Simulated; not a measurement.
# Moving the knobs of a GW run on ZrSe2 (P-3m1)

Aim: change settings of a G0W0 run on ZrSe2 (P-3m1) and see what moves.

Method: G0W0 on PBE, plane waves, PAW; PAW set soft_1.

### Step 1. The structure

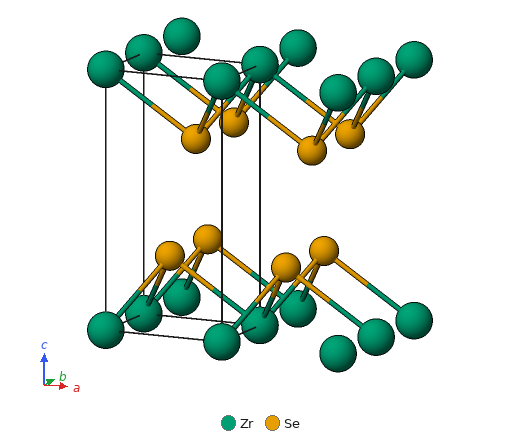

The starting structure, seen slightly off an axis (zirconium teal, selenium orange). 2×2×1 cells are drawn. Bonds to atoms that aren't drawn are left out. Some periodic images of atoms are drawn too.

Geometry: measured lattice cell, ions relaxed with PBE; the structure entry is the Materials Project's. The runs that relaxed it are not among those shown.

### Step 2. The base run: 6×6×2 mesh, 225 empty bands, screening to 120 eV, PAW set soft_1 files

Now the one-shot GW correction: screening in the RPA, then the self-energy of the levels asked for. This step takes PAW set soft_1 files.

The input, input.yaml:

```yaml
crystal:
  lattice:
    - [3.766, 0.0, 0.0]
    - [-1.883, 3.261452, 0.0]
    - [0.0, 0.0, 6.15]
  atoms:
    - { symbol: Zr, position: [0.0, 0.0, 0.0] }
    - { symbol: Se, position: [0.6666666667, 0.3333333333, 0.7419461872] }
    - { symbol: Se, position: [0.3333333333, 0.6666666667, 0.2580538128] }
kpoints:
  mp_grid: { grid: [6, 6, 2] }
hamiltonian:
  xc: pbe
  pseudopotentials: { kind: paw, paw: { folder: soft_1 } }
scf:
  occupations: { method: fixed }
gw:
  n_empty_bands: 225
  ecut_chi: 120
  qp_bands: [v2, c2]
  qp_kpoints: band_edges
  screening: { model: contour_deformation }
```

Launch:

```
$ dft run input.yaml --threads 3 --pin off --max-ram 92160MiB --backend cuda --events-out ev --progress --plain --runs-dir out --devices 1 --max-vram 13GiB
```

Numbers of over 12 decimals in the logs are rounded to 6 here.

Log:

```text
GPUs: using 1 of 1 available (devices: 1).
Engine: dft, x86_64-unknown-linux-gnu
Pseudopotentials: kind: paw
Pseudopotential: Zr, paw, valence charge 12, recommended cutoff 420 eV (normal), soft_1/Zr.paw
Pseudopotential: Se, paw, valence charge 16, recommended cutoff 420 eV (normal), soft_1/Se.paw
Functional definition: PBE
  parameter kappa = 0.804
  parameter beta = 0.066725
  exchange = pbe_x(kappa = kappa, mu = beta*pi^2/3)
  correlation = pbe_c(beta = beta)
device memory: the entry about to start is reckoned to put 0.7 GiB on a device that reports 35.4 GiB free (of which the cap on the GPU budget leaves the run 13.0 GiB)
GPU FFT provider: cuFFT
GPU libraries: cuBLAS 13.8.2, cuFFT 12.4.0, cuSOLVER 12.3.4
Crystal: 3 atoms, lattice volume = 75.538 Å³
Basis set: ecut = 420 eV, 1473 PW (Γ)
Bands: 27, of which v1, the nominal top of the filled ones, is band 22 counted from 1 (21 counted from 0)
Symmetry: 12 space group operations
Space group: P-3m1 (ITA 164), of the structure as read, at distance tolerance 4.2e-5 Å
k-points: 14 of 72
Non-local potential: Zr, projectors of the file, l = 0: 3, l = 1: 2, l = 2: 2, l = 3: 1
Non-local potential: Se, projectors of the file, l = 0: 2, l = 1: 2, l = 2: 3, l = 3: 1
PAW form: soft (Blöchl's): semilocal exchange-correlation on the pseudo side does not see the compensation charge
PAW one-centre angular grid: Zr, 590 points (default); XC on 64 Gauss nodes
PAW one-centre angular grid: Se, 590 points (default); XC on 64 Gauss nodes
Initial density: superposition of atomic densities (chi_scale 0.1, normalization cell, long waves kept (reshape's long-wave potential 0.07 eV rms))
Initial wavefunctions: pseudopotential atomic-orbital guess
GPU buffer pool allocated for 32805 grid points (all kernels)
GPU transforms: local potential and band sums: pruned to the plane-wave sphere, on 25×25×45
Functional: x = pbe(κ = 0.804, μ = 0.219515), c = pbe(β = 0.066725)
SCF iter   1: F=—  HF=-15129.158256 eV  |F-HF|=—  |Δ(HF+E_count)|=         —  Δρ=8.52e-2  dr2=2.21e1  ethr=3.10e-3  ⟨swp⟩=4.4  Hψ=1302  notcnv=0  defer=35
preconditioner: auto → Resta (q_TF=auto, 2.493 Å⁻¹)  ε∞=7.1  [insulator: Δε(μ)=0.000 eV  Ē_g=6.896 eV  n_scr=22 (ndim 8)  ℏωp=17.1 eV  f_vac=0.019  ε∞_Penn≈7.1]
SCF iter   2: F=—  HF=-15126.375756 eV  |F-HF|=—  |Δ(HF+E_count)|=    2.78e0  Δρ=3.13e-2  dr2=9.64e-1  ethr=3.10e-3  ⟨swp⟩=3.1  Hψ=894  notcnv=0  defer=36
SCF iter   3: F=—  HF=-15126.130667 eV  |F-HF|=—  |Δ(HF+E_count)|=   2.45e-1  Δρ=1.78e-2  dr2=3.44e-1  ethr=2.19e-3  ⟨swp⟩=2.6  Hψ=711  notcnv=0  defer=38
SCF iter   4: F=—  HF=-15126.055735 eV  |F-HF|=—  |Δ(HF+E_count)|=   7.49e-2  Δρ=3.73e-3  dr2=3.13e-2  ethr=7.81e-4  ⟨swp⟩=2.1  Hψ=505  notcnv=0  defer=36
[...]
E_xc         = -326.100815
  E_vxc        = -365.050155  (∫ρ·V_xc dr)
  E_paw        = -7223.307711  (= ΣΔE_a)
  E_vpaw       = -469.623065  (= ΣTr[D̂ρ^β])
  E_aug_tail   = -0.000795  (compensation charges beyond the density's cutoff)
  E_ewald      = -4405.941730
  E_smearing   = -0.000000  (= −TS)
  E_closure    = 0.000000  (closes the sum)
  Σ components = -15126.050232   (vs F -15126.050232, Δ=0.00e0)
--- Band table (eV; the first three rows and the last of 14) ---
  k-point 0: bands = [... 18 lower, 6.1833, 8.8070, 8.8070, 8.8415, 9.8627, 9.8627, 10.2231, 12.9714, ... 1 higher]
  k-point 1: bands = [... 18 lower, 6.2433, 6.5654, 8.5995, 8.5995, 9.8313, 9.8313, 10.6758, 13.4272, ... 1 higher]
  k-point 2: bands = [... 18 lower, 6.3061, 7.0938, 8.0804, 8.5930, 9.7910, 10.5821, 10.6687, 12.7033, ... 1 higher]
  k-point 13: bands = [... 18 lower, 5.4617, 6.3053, 6.7472, 6.7472, 10.6486, 10.9204, 10.9204, 13.7270, ... 1 higher]
--- G₀W₀: contour deformation, 9 samples at zero and on the imaginary axis and 1 off it, 72 q-points, 225 empty bands' worth ---
  eigenvalues of the whole cell's RPA ε∞ on this k-mesh (on a slab, of 1 + 4πα/V) = 9.1898, 23.7658, 23.7658; static W/v taken at q = 0 is 0.064074
  bands read: the sum over 247 bands ends inside a degenerate multiplet in 1 slot, whose members it reads at an even weight; the widest, k=13: bands 247 to 248 (counted from 1) at 1/2 each
  gw.qp_kpoints: band_edges: 10 of 14 stored k-points solved, in 1 pass; an edge of the gap read off the rows below is read off those points alone
    valence top: of the k-points left out ik 8 came nearest to being solved in a further pass, in band 22 (counted from 1, as in the quasiparticle table): it holds the edge there only if its correction is more favourable than any solved in that band by at least 0.755 eV; those differ by 0.149 eV
    conduction bottom: of the k-points left out ik 11 came nearest to being solved in a further pass, in band 23 (counted from 1, as in the quasiparticle table): it holds the edge there only if its correction is more favourable than any solved in that band by at least 0.817 eV; those differ by 0.140 eV
    ik  band        ε_KS         Σx   Σc(E_QP)       V_xc       Z   E_QP_lin       E_QP  E_QP is
     0    21      8.8070   -17.4962     1.2830   -15.7762  0.7399     8.3644     8.3699  root
     0    22      8.8415   -17.5459     1.4676   -15.6345  0.7334     8.3916     8.3978  root
     0    23      9.8627   -10.6189    -4.9873   -15.9759  0.7158    10.2377    10.2323  root
     0    24      9.8627   -10.6189    -4.9873   -15.9759  0.7158    10.2377    10.2323  root
     1    21      8.5995   -17.3812     1.3769   -15.5564  0.7371     8.1452     8.1516  root
     1    22      8.5995   -17.3812     1.3769   -15.5564  0.7371     8.1452     8.1516  root
     1    23      9.8313   -10.5390    -4.9773   -15.8803  0.7167    10.2002    10.1952  root
     1    24      9.8313   -10.5390    -4.9773   -15.8803  0.7167    10.2002    10.1952  root
[...]
13    21      6.7472   -17.8885     2.2073   -15.3183  0.6967     6.3786     6.3844  root
    13    22      6.7472   -17.8885     2.2073   -15.3183  0.6967     6.3786     6.3844  root
    13    23     10.6486   -10.1337    -5.7081   -16.2089  0.6976    11.0221    11.0157  root
    13    24     10.9204   -10.0889    -5.5233   -15.9258  0.6923    11.2380    11.2340  root
[key lines of the parts left out:]
SCF converged after 10 iterations
Free energy (F): -15126.050232 eV
Fermi energy:    8.841525 eV
```

The job ended after 22 s (1 × NVIDIA H100 80GB HBM3 (shared by 6 runs) with 3 threads of AMD EPYC 7R13 (Zen 3), shared host; peak memory 1.3 GiB).

The column dr2 measures how far the density is from self-consistency, as an energy; F and HF (Harris–Foulkes) agree once it is small.

Numbers from this step:

* bands summed: 247
* RPA ε∞ on this mesh (eigenvalues): 9.190, 23.77, 23.77
* plane waves in the screening matrix: 233
* q-points in the mesh: 72
* G0W0 gap on the mesh: 0.8805 eV
* k of the valence top: 0, 0, 0
* k of the conduction bottom: 0, -0.5, -0.5
* starting gap on the mesh: 0.1932 eV
* Z at the valence top: 0.7334
* Z at the conduction bottom: 0.7319
* least direct G0W0 gap on the computed points: 1.835 eV

The gap on the mesh goes from 0.19 eV to 0.88 eV, a correction of +0.69 eV. Between the two edge states, bare exchange in place of the xc potential would open the gap by 6.45 eV, and correlation takes back 5.76 eV.

### Step 3. Variant: wavefunction cutoff

Edit input.yaml of step 2 so:

```diff
@@ -17,4 +17,4 @@
 gw:
-  n_empty_bands: 225
-  ecut_chi: 120
+  n_empty_bands: 171
+  ecut_chi: 100
   qp_bands: [v2, c2]
@@ -22 +22,3 @@
   screening: { model: contour_deformation }
+basis:
+  ecutwfc: 300
```

Log:

```text
Warning: basis.ecutwfc = 300 eV is below the records' recommended 420 eV, and the density's cutoff is lower with it unless basis.ecutrho_ratio is high enough to keep the records' density cutoff: compare with a run at a higher cutoff
GPUs: using 1 of 1 available (devices: 1).
[...]
GPU FFT provider: cuFFT
GPU libraries: cuBLAS 13.8.2, cuFFT 12.4.0, cuSOLVER 12.3.4
Crystal: 3 atoms, lattice volume = 75.538 Å³
Basis set: ecut = 300 eV, 893 PW (Γ)
Bands: 27, of which v1, the nominal top of the filled ones, is band 22 counted from 1 (21 counted from 0)
[... 1 set-up line as in the run before ...]
[...]
k-points: 14 of 72
[...]
GPU buffer pool allocated for 20736 grid points (all kernels)
[...]
SCF iter   1: F=—  HF=-15129.058026 eV  |F-HF|=—  |Δ(HF+E_count)|=         —  Δρ=8.50e-2  dr2=2.20e1  ethr=3.10e-3  ⟨swp⟩=4.3  Hψ=1504  notcnv=0  defer=31
[...]
SCF iter  10: F=-15125.972572 eV  HF=-15125.972572 eV  |F-HF|=2.28e-9  |Δ(HF+E_count)|=   1.48e-7  Δρ=3.97e-6  dr2=2.72e-8  ethr=2.27e-10  ⟨swp⟩=8.0  Hψ=1144  notcnv=0
SCF 1 converged in 10 iterations: F = -15125.972572 eV  dr2 = 2.72e-8
[...]
NSCF: frozen V_eff on 14 k-points, pencils in batches of 32, up to order 108
[...]
NSCF: frozen V_eff on 14 k-points
G₀W₀ screening: q 1/14
[... further progress lines ...]
SCF converged after 10 iterations
Free energy (F): -15125.972572 eV
[...]
Internal energy: -15125.972572 eV  (E = F + TS)
E sigma→0 (E₀):  -15125.972572 eV
Fermi energy:    8.838276 eV
[...]
--- Band table (eV; the first three rows and the last of 14) ---
  k-point 0: bands = [... 18 lower, 6.1801, 8.8038, 8.8038, 8.8383, 9.8604, 9.8604, 10.2207, 12.9760, ... 1 higher]
  k-point 1: bands = [... 18 lower, 6.2399, 6.5622, 8.5965, 8.5965, 9.8288, 9.8288, 10.6738, 13.4308, ... 1 higher]
  k-point 2: bands = [... 18 lower, 6.3027, 7.0903, 8.0771, 8.5903, 9.7900, 10.5802, 10.6675, 12.7058, ... 1 higher]
  k-point 13: bands = [... 18 lower, 5.4583, 6.3030, 6.7443, 6.7443, 10.6469, 10.9188, 10.9188, 13.7292, ... 1 higher]
[...]
0    21      8.8038   -17.5055     1.3790   -15.7851  0.7406     8.4592     8.4624  root
     0    22      8.8383   -17.5532     1.5612   -15.6417  0.7341     8.4843     8.4880  root
     0    23      9.8604   -10.6065    -4.9191   -15.9630  0.7172    10.3055    10.2977  root
     0    24      9.8604   -10.6065    -4.9191   -15.9630  0.7172    10.3055    10.2977  root
     1    21      8.5965   -17.3902     1.4700   -15.5651  0.7379     8.2374     8.2413  root
     1    22      8.5965   -17.3902     1.4700   -15.5651  0.7379     8.2374     8.2413  root
     1    23      9.8288   -10.5269    -4.9095   -15.8676  0.7181    10.2673    10.2600  root
     1    24      9.8288   -10.5269    -4.9095   -15.8676  0.7181    10.2673    10.2600  root
[...]
13    21      6.7443   -17.8905     2.2850   -15.3205  0.6965     6.4558     6.4594  root
    13    22      6.7443   -17.8905     2.2850   -15.3205  0.6965     6.4558     6.4594  root
    13    23     10.6469   -10.1194    -5.6393   -16.1931  0.6991    11.0902    11.0811  root
    13    24     10.9188   -10.0801    -5.4518   -15.9163  0.6940    11.3098    11.3032  root
```

Elapsed: 29 s, on 1 × NVIDIA H100 80GB HBM3 (shared by 6 runs) with 3 threads; peak memory 1.1 GiB; 43 s of CPU time.

The G0W0 gap on the mesh is 0.850 eV.

Against the base:

| setting | base | variant |
| --- | --- | --- |
| empty bands | 225 | 171 |
| screening cutoff (eV) | 120 | 100 |
| typed cutoff | - | 300 |

| quantity | variant | base |
| --- | --- | --- |
| starting gap on the mesh | 0.196 | 0.193 |
| G0W0 gap on the mesh | 0.850 | 0.880 |
| least direct G0W0 gap on the computed points | 1.810 | 1.835 |
| Z at the valence top | 0.734 | 0.733 |
| Z at the conduction bottom | 0.733 | 0.732 |

### Step 4. Results

```json
{
  "base": "0.88 eV, 22 s",
  "wavefunction cutoff": "0.85 eV, 29 s"
}
```

**Reading.** Wavefunction cutoff: the gap moves by −0.03 eV (the plane-wave cutoff goes from 420 to 300 eV). The variant differs from the base in empty bands, screening cutoff and typed cutoff together, so the change can't be laid to one of them. All runs here use a coarse mesh and modest cutoffs; they test settings and are not final values. The 6×6×2 mesh is coarse for this cell (its supercell is 12 Å along the shortest edge). The RPA ε∞ on it, from the PBE start, is 9.19 and 23.77; such meshes misread the long-range screening, most where the gap is narrow. The many-body steps are scalar-relativistic: spin-orbit coupling is not in them.

[Paths, hosts, dates, memory and timing lines, banners, echoed tables and standing remarks are left out of the program output.]

[Logs are printed without paths, hosts, clocks, repeated set-up lines and the standing remarks that a program may print on its own settings, such as how far it seeks lower states.]

[Runs of the session that timed out or met a known fault of the program may be left out.]

[Cells called generated may have been cut or substituted from an entry of the Crystallography Open Database or the Materials Project.]

[Hosts, paths, dates, database ids (printed as entryN), source tags and the programs' standing remarks are cut or masked in the printed files.]
